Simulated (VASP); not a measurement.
Born-charge calculation, with input and output: SiO2 (part 1 of 4)

System: SiO2 (P4₁2₁2, 12 atoms in the cell).
Method: Kohn-Sham DFT of a periodic cell, LDA, VASP PAW LDA potentials, recommended, no spin polarisation (VASP 6.6.1).

The structure derives from an entry of the Crystallography Open Database.

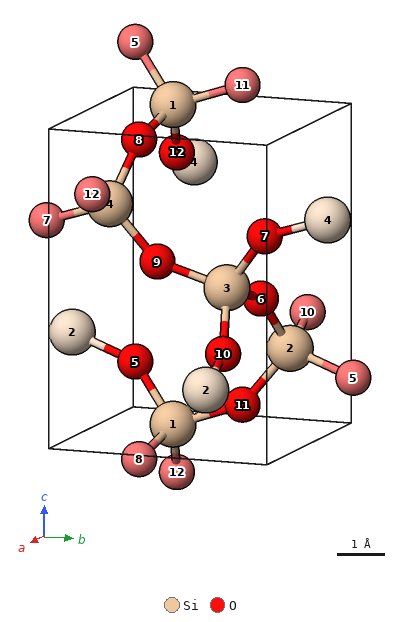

*The structure as given in the input (ball-and-stick view of the cell of the calculation, seen slightly off an axis; neighbours outside the cell are drawn fainter; atoms are numbered from 1 in the order of the input). An atom can appear more than once, as a periodic image.*

Near neighbours in the periodic cell (some may lie outside the picture): Si has 4 O at 1.62 Å; O has 2 Si at 1.62 Å.

### INCAR
```
SYSTEM = SiO2
PREC = Accurate
ENCUT = 600
EDIFF = 1E-8
ISMEAR = 0
SIGMA = 0.02
LREAL = .FALSE.
LASPH = .TRUE.
NELM = 80
ALGO = Normal
ISIF = 2
LWAVE = .FALSE.
LCHARG = .FALSE.
GGA = CA
LEPSILON = .TRUE.
IBRION = 8
NSW = 1
```

### KPOINTS
```
Automatic mesh
0
G
  4 4 4
  0 0 0
```

### POSCAR
```
SiO2
1.0
    5.0303800000      0.0000000000      0.0000000000
    0.0000000000      5.0303800000      0.0000000000
    0.0000000000      0.0000000000      7.0077700000
Si O
4 8
Direct
    0.2984800000      0.2984800000      0.0000000000
    0.2015200000      0.7984800000      0.2500000000
    0.7015200000      0.7015200000      0.5000000000
    0.7984800000      0.2015200000      0.7500000000
    0.2396000000      0.1022500000      0.1783800000
    0.3977500000      0.7396000000      0.4283800000
    0.7604000000      0.8977500000      0.6783800000
    0.6022500000      0.2604000000      0.9283800000
    0.7396000000      0.3977500000      0.5716200000
    0.8977500000      0.7604000000      0.3216200000
    0.2604000000      0.6022500000      0.0716200000
    0.1022500000      0.2396000000      0.8216200000
```

Launch command:
```bash
cat potpaw_LDA.64/Si/POTCAR potpaw_LDA.64/O/POTCAR > POTCAR
mpirun -np 1 vasp_std > vasp.out
```

### OSZICAR
```
N       E                     dE             d eps       ncg     rms          rms(c)
DAV:   1     0.465749725281E+03    0.46575E+03   -0.35579E+04  1404   0.166E+03
DAV:   2    -0.788873224537E+02   -0.54464E+03   -0.53255E+03  1832   0.354E+02
DAV:   3    -0.116508013031E+03   -0.37621E+02   -0.37481E+02  1656   0.103E+02
DAV:   4    -0.117120579935E+03   -0.61257E+00   -0.61141E+00  1672   0.141E+01
DAV:   5    -0.117134738455E+03   -0.14159E-01   -0.14153E-01  1621   0.206E+00    0.295E+01
DAV:   6    -0.104076441597E+03    0.13058E+02   -0.59871E+01  1642   0.367E+01    0.143E+01
DAV:   7    -0.103878666486E+03    0.19778E+00   -0.16038E+00  1745   0.582E+00    0.521E+00
DAV:   8    -0.103761458118E+03    0.11721E+00   -0.76607E-02  1649   0.185E+00    0.191E+00
DAV:   9    -0.103743822978E+03    0.17635E-01   -0.27432E-02  1656   0.113E+00    0.338E-01
DAV:  10    -0.103745055785E+03   -0.12328E-02   -0.46331E-03  1628   0.350E-01    0.127E-01
[... 187 further cycles ...]
RMM:   9    -0.370162849851E+00    0.52003E-05   -0.20810E-06  4941   0.998E-04    0.431E-04
RMM:  10    -0.370163892234E+00   -0.10424E-05   -0.57573E-07  4917   0.531E-04    0.136E-04
RMM:  11    -0.370164302569E+00   -0.41033E-06   -0.55946E-07  4972   0.273E-04    0.409E-05
RMM:  12    -0.370164411359E+00   -0.10879E-06   -0.19216E-07  5017   0.150E-04    0.180E-05
RMM:  13    -0.370164303402E+00    0.10796E-06   -0.30332E-07  5281   0.119E-04    0.622E-06
RMM:  14    -0.370164312380E+00   -0.89782E-08   -0.25068E-07  5353   0.114E-04    0.289E-06
RMM:  15    -0.370164304272E+00    0.81078E-08   -0.22637E-07  5495   0.112E-04    0.108E-06
RMM:  16    -0.370164309140E+00   -0.48677E-08   -0.33424E-07  5545   0.111E-04    0.641E-07
RMM:  17    -0.370164304738E+00    0.44018E-08   -0.23620E-07  5664   0.111E-04    0.180E-07
RMM:  18    -0.370164304405E+00    0.33347E-09   -0.79870E-08  5710   0.111E-04    0.140E-07
 Linear response finished
```

### Parts of OUTCAR
```
SYSTEM = SiO2
   PREC = Accurate
   ENCUT = 600
   EDIFF = 1E-8
   ISMEAR = 0
   LREAL = .FALSE.
   LASPH = .TRUE.
   NELM = 80
   ISIF = 2
   GGA = CA
   LEPSILON = .TRUE.
   IBRION = 8
   NSW = 1

 ion  position               nearest neighbor table
   1  0.298  0.298  0.000-   8 1.62  11 1.62   5 1.62  12 1.62   2 3.10   4 3.10   2 3.10   4 3.10

   2  0.202  0.798  0.250-   5 1.62  10 1.62   6 1.62  11 1.62   1 3.10   3 3.10   1 3.10   3 3.10

   3  0.702  0.702  0.500-   6 1.62   9 1.62   7 1.62  10 1.62   2 3.10   4 3.10   4 3.10   2 3.10

   4  0.798  0.202  0.750-   7 1.62  12 1.62   9 1.62   8 1.62   1 3.10   3 3.10   3 3.10   1 3.10

   5  0.240  0.102  0.178-   2 1.62   1 1.62
   6  0.398  0.740  0.428-   3 1.62   2 1.62
   7  0.760  0.898  0.678-   4 1.62   3 1.62
   8  0.602  0.260  0.928-   1 1.62   4 1.62
   9  0.740  0.398  0.572-   3 1.62   4 1.62
  10  0.898  0.760  0.322-   2 1.62   3 1.62
  11  0.260  0.602  0.072-   1 1.62   2 1.62
  12  0.102  0.240  0.822-   4 1.62   1 1.62

  LATTYP: Found a simple tetragonal cell.
 ALAT       =     5.0303800000
 C/A-ratio  =     1.3930895877

  Lattice vectors:

 A1 = (   5.0303800000,   0.0000000000,   0.0000000000)
 A2 = (   0.0000000000,   5.0303800000,   0.0000000000)
 A3 = (   0.0000000000,   0.0000000000,   7.0077700000)

Analysis of symmetry for initial positions (statically):
=====================================================================
 Subroutine PRICEL returns:
 Original cell was already a primitive cell.

 Routine SETGRP: Setting up the symmetry group for a
 simple tetragonal supercell.

 Subroutine GETGRP returns: Found  8 space group operations
 (whereof  2 operations were pure point group operations)
 out of a pool of 16 trial point group operations.

The static configuration has the point symmetry C_2 .
 The point group associated with its full space group is D_4 .

Analysis of symmetry for dynamics (positions and initial velocities):
=====================================================================
 Subroutine PRICEL returns:
 Original cell was already a primitive cell.

 Routine SETGRP: Setting up the symmetry group for a
 simple tetragonal supercell.

 Subroutine GETGRP returns: Found  8 space group operations
 (whereof  2 operations were pure point group operations)
 out of a pool of 16 trial point group operations.

The dynamic configuration has the point symmetry C_2 .
 The point group associated with its full space group is D_4 .

 Subroutine INISYM returns: Found  8 space group operations
 (whereof  2 operations are pure point group operations),
 and found     1 'primitive' translations

----------------------------------------------------------------------------------------

                                     Primitive cell

  volume of cell :     177.3297

  direct lattice vectors                    reciprocal lattice vectors
     5.030380000  0.000000000  0.000000000     0.198792139  0.000000000  0.000000000
     0.000000000  5.030380000  0.000000000     0.000000000  0.198792139  0.000000000
     0.000000000  0.000000000  7.007770000     0.000000000  0.000000000  0.142698747

  length of vectors
     5.030380000  5.030380000  7.007770000     0.198792139  0.198792139  0.142698747

  position of ions in fractional coordinates (direct lattice)
     0.298480000  0.298480000  0.000000000
     0.201520000  0.798480000  0.250000000
     0.701520000  0.701520000  0.500000000
     0.798480000  0.201520000  0.750000000
     0.239600000  0.102250000  0.178380000
     0.397750000  0.739600000  0.428380000
     0.760400000  0.897750000  0.678380000
     0.602250000  0.260400000  0.928380000
     0.739600000  0.397750000  0.571620000
     0.897750000  0.760400000  0.321620000
     0.260400000  0.602250000  0.071620000
     0.102250000  0.239600000  0.821620000

  ion indices of the primitive-cell ions
   primitive index   ion index
                 1           1
                 2           2
                 3           3
                 4           4
                 5           5
                 6           6
                 7           7
                 8           8
                 9           9
                10          10
                11          11
                12          12

----------------------------------------------------------------------------------------

 KPOINTS: Automatic mesh

Automatic generation of k-mesh.
 Grid dimensions read from file:
 generate k-points for:    4    4    4

 Generating k-lattice:

  Cartesian coordinates                     Fractional coordinates (reciprocal lattice)
     0.049698035  0.000000000  0.000000000     0.250000000  0.000000000  0.000000000
     0.000000000  0.049698035  0.000000000     0.000000000  0.250000000  0.000000000
     0.000000000  0.000000000  0.035674687     0.000000000  0.000000000  0.250000000

  Length of vectors
     0.049698035  0.049698035  0.035674687

  Shift w.r.t. Gamma in fractional coordinates (k-lattice)
     0.000000000  0.000000000  0.000000000

 Subroutine IBZKPT returns following result:
 ===========================================

 Found     18 irreducible k-points:

 Following reciprocal coordinates:
            Coordinates               Weight
  0.000000  0.000000  0.000000      1.000000
  0.250000  0.000000  0.000000      4.000000
  0.500000  0.000000  0.000000      2.000000
  0.250000  0.250000  0.000000      4.000000
  0.500000  0.250000  0.000000      4.000000
  0.500000  0.500000  0.000000      1.000000
  0.000000  0.000000  0.250000      2.000000
  0.250000  0.000000  0.250000      8.000000
  0.500000  0.000000  0.250000      4.000000
  0.250000  0.250000  0.250000      8.000000
  0.500000  0.250000  0.250000      8.000000
  0.500000  0.500000  0.250000      2.000000
  0.000000  0.000000  0.500000      1.000000
  0.250000  0.000000  0.500000      4.000000
  0.500000  0.000000  0.500000      2.000000
  0.250000  0.250000  0.500000      4.000000
  0.500000  0.250000  0.500000      4.000000
  0.500000  0.500000  0.500000      1.000000
   k-points           NKPTS =     18   k-points in BZ     NKDIM =     18   number of bands    NBANDS=     39
   number of dos      NEDOS =    301   number of ions     NIONS =     12
   total plane-waves  NPLWV =  89600
   dimension x,y,z NGX =    40 NGY =   40 NGZ =   56
   dimension x,y,z NGXF=    80 NGYF=   80 NGZF=  112
   ions per type =               4   8
   NGX,Y,Z   is equivalent  to a cutoff of  13.22, 13.22, 13.28 a.u.
   NGXF,Y,Z  is equivalent  to a cutoff of  26.44, 26.44, 26.57 a.u.
 SYSTEM =  SiO2
   PREC   = accura    normal or accurate (medium, high low for compatibility)
   ISTART =      0    job   : 0-new  1-cont  2-samecut
   ICHARG =      2    charge: 1-file 2-atom 10-const
   ISPIN  =      1    spin polarized calculation?
   LNONCOLLINEAR =      F non collinear calculations
   LSORBIT =      F    spin-orbit coupling
   LASPH  =      T    aspherical Exc in radial PAW
   ENCUT  =  600.0 eV  44.10 Ry    6.64 a.u.  10.05 10.05 14.00*2*pi/ulx,y,z
   NELM   =     80;   NELMIN=  2; NELMDL= -5     # of ELM steps
   EDIFF  = 0.1E-07   stopping-criterion for ELM
   LREAL  =      F    real-space projection
   EDIFFG = 0.1E-06   stopping-criterion for IOM
   NSW    =      1    number of steps for IOM
   IBRION =      8    ionic relax: 0-MD 1-quasi-New 2-CG
   NFREE  =      0    steps in history (QN), initial steepest desc. (CG)
   ISIF   =      2    stress and relaxation
   ISYM   =      2    0-nonsym 1-usesym 2-fastsym
   POTIM  = 0.5000    time-step for ionic-motion
   TEBEG  =    0.0;   TEEND  =   0.0 temperature during run
   PSTRESS=    0.0 pullay stress
   NELECT =      64.0000    total number of electrons
   NUPDOWN=      -1.0000    fix difference up-down
   EMIN   =  10.00;   EMAX   =-10.00  energy-range for DOS
   EFERMI =   0.00;   METHOD = LEGACY
   ISMEAR =     0;   SIGMA  =   0.02  broadening in eV -4-tet -1-fermi 0-gaus
   EFERMI_NEDOS =   21; number of points for ismear=-14 and -15
   IALGO  =     38    algorithm
   IMIX   =      4    mixing-type and parameters
     AMIX     =   0.40;   BMIX     =  1.00
     AMIX_MAG =   1.60;   BMIX_MAG =  1.00
  volume/ion in A,a.u.               =      14.78        99.72
  Fermi-wavevector in a.u.,A,eV,Ry     =   1.165577  2.202621 18.484467  1.358570
  Thomas-Fermi vector in A             =   2.302101
   LORBIT       =      0    0 simple, 1 ext, 2 COOP (PROOUT), +10 PAW based schemes
   GGA     = CA    functional components
   LHFCALC =     F    Hartree Fock is set to
   AEXX    =    0.0000 exact exchange contribution
   IVDW    =     0    specifies the selected vdW correction
   LEPSILON=     T    determine dielectric tensor
   LRPA    =     F    only Hartree local field effects (RPA)
 non-spin polarized calculation
 Gauss-broadening in eV      SIGMA  =   0.02
  energy-cutoff  :      600.00
  volume of cell :      177.33
 maximum number of plane-waves:      5944
   NGX = 21   NGY = 21   NGZ = 27

--------------------------------------- Ionic step        1  -------------------------------------------

 number of electron      64.0000009 magnetization

 E-fermi :  -0.1904     XC(G=0):  -8.8439     alpha+bet : -8.8684

 val. band max:       -0.3313770368   @ k =   0.0000   0.0000   0.0000
 cond. band min:       5.0515226314   @ k =   0.0000   0.0000   0.0000
 fundamental gap:      5.3828996682
 Fermi energy:        -0.1904082885

 k-point     1 :       0.0000    0.0000    0.0000
  band No.  band energies     occupation
      1     -19.4692      2.00000
      2     -18.5625      2.00000
      3     -18.5625      2.00000
      4     -17.3734      2.00000
      5     -17.3362      2.00000
      6     -17.3336      2.00000
      7     -17.3191      2.00000
      8     -17.3191      2.00000
      9      -9.8914      2.00000
     10      -7.7632      2.00000
     11      -7.7632      2.00000
     12      -6.1486      2.00000
     13      -6.0500      2.00000
     14      -6.0500      2.00000
     15      -5.5668      2.00000
     16      -5.4133      2.00000
     17      -3.2695      2.00000
     18      -3.2695      2.00000
     19      -3.2679      2.00000
     20      -2.7248      2.00000
     21      -2.6340      2.00000
     22      -2.3656      2.00000
     23      -2.1638      2.00000
     24      -2.1204      2.00000
     25      -2.1204      2.00000
     26      -1.6396      2.00000
     27      -1.6396      2.00000
     28      -1.5413      2.00000
     29      -1.0098      2.00000
     30      -0.6083      2.00000
     31      -0.6083      2.00000
     32      -0.3314      2.00000
     33       5.0515      0.00000
     34       8.1426      0.00000
     35       8.1426      0.00000
     36       8.4859      0.00000
     37       8.4859      0.00000
     38       8.8901      0.00000
     39       9.2334      0.00000

 k-point     2 :       0.2500    0.0000    0.0000
  band No.  band energies     occupation
      1     -19.3424      2.00000
      2     -18.6955      2.00000
      3     -18.4094      2.00000
      4     -17.5399      2.00000
      5     -17.3814      2.00000
      6     -17.3635      2.00000
      7     -17.3313      2.00000
      8     -17.3206      2.00000
      9      -9.5642      2.00000
     10      -8.0850      2.00000
     11      -7.4212      2.00000
     12      -6.2174      2.00000
     13      -6.0189      2.00000
     14      -5.9281      2.00000
     15      -5.6193      2.00000
     16      -5.4503      2.00000
     17      -3.5336      2.00000
     18      -3.1734      2.00000
     19      -3.0802      2.00000
     20      -2.6521      2.00000
     21      -2.6166      2.00000
     22      -2.5712      2.00000
     23      -2.3481      2.00000
     24      -2.0955      2.00000
     25      -1.9735      2.00000
     26      -1.8829      2.00000
     27      -1.5767      2.00000
     28      -1.4192      2.00000
     29      -1.0637      2.00000
     30      -0.8070      2.00000
     31      -0.6670      2.00000
     32      -0.5152      2.00000
     33       5.6691      0.00000
     34       8.2602      0.00000
     35       8.3203      0.00000
     36       8.4827      0.00000
     37       8.6020      0.00000
     38       9.0014      0.00000
     39       9.1613      0.00000

 k-point     3 :       0.5000    0.0000    0.0000
  band No.  band energies     occupation
      1     -19.0239      2.00000
      2     -19.0239      2.00000
      3     -18.0062      2.00000
      4     -18.0062      2.00000
      5     -17.3892      2.00000
      6     -17.3892      2.00000
      7     -17.3252      2.00000
      8     -17.3252      2.00000
      9      -8.8198      2.00000
     10      -8.8198      2.00000
     11      -6.7236      2.00000
     12      -6.7236      2.00000
     13      -5.8050      2.00000
     14      -5.8050      2.00000
     15      -5.6214      2.00000
     16      -5.6214      2.00000
     17      -3.3664      2.00000
     18      -3.3664      2.00000
     19      -2.9834      2.00000
     20      -2.9834      2.00000
     21      -2.5597      2.00000
     22      -2.5597      2.00000
     23      -2.3262      2.00000
     24      -2.3262      2.00000
     25      -1.9473      2.00000
     26      -1.9473      2.00000
     27      -1.3489      2.00000
     28      -1.3489      2.00000
     29      -0.9796      2.00000
     30      -0.9796      2.00000
     31      -0.8094      2.00000
     32      -0.8094      2.00000
     33       7.0536      0.00000
     34       7.0536      0.00000
     35       8.5697      0.00000
     36       8.5697      0.00000
     37       9.0070      0.00000
     38       9.0071      0.00000
     39       9.2287      0.00000
```

Cost: the VASP run behind this (12 atoms in its input) needed 40 min of wall time on one MPI rank of Intel Xeon 6975P-C (Granite Rapids). The host was shared, so the time is rough.
